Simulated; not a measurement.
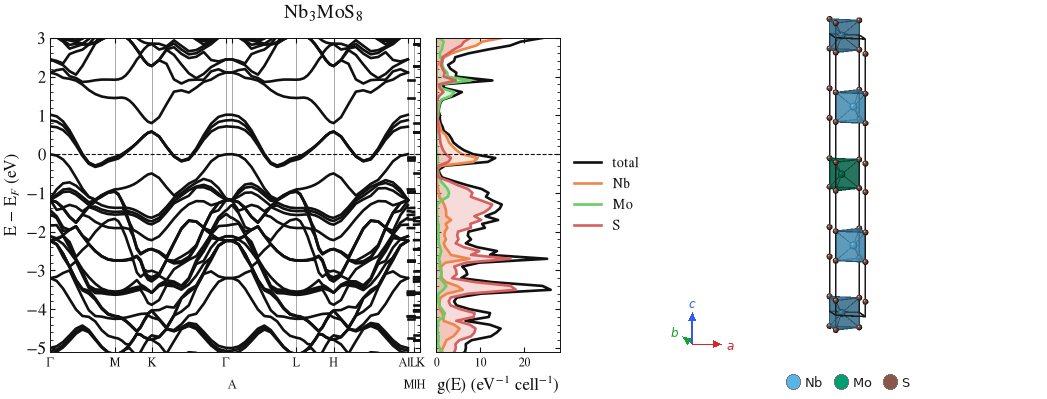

Band structure and density of states, beside the structure. Energies are counted from the Fermi level. The partial curves are projected on Löwdin-orthogonalised atomic shells.

Calculation on Nb3MoS8, space group P-6m2 (No. 187), 12 atoms in the cell.

Level of theory: DFT PBE, scalar-relativistic, plane waves, PAW, no spin polarisation, 12×12×2 k mesh, 420 eV cutoff, Gaussian smearing of 0.1 eV.

Does this material conduct, going by its bands?

Answer. A metal: bands cross the Fermi level along this path.

Which levels at L lie nearest to the Fermi level?

Answer. At L the nearest levels lie 0.07 eV below and 1.45 eV above the Fermi level.

What is the density of states at the Fermi level?

Answer. The density of states at the Fermi level isn't well fixed here: it changes fast, and within 0.3 eV it runs from 2 to 13 per eV and cell.

The structure is an invented one, so it need not be a known or stable phase.

Run time: the PBE single point behind this (12 atoms in its input) took 1.8 min of wall time on 4 threads of Arm Neoverse V1, with a peak memory of 1.7 GiB. The host was shared, so the time is rough. The program was a development build.
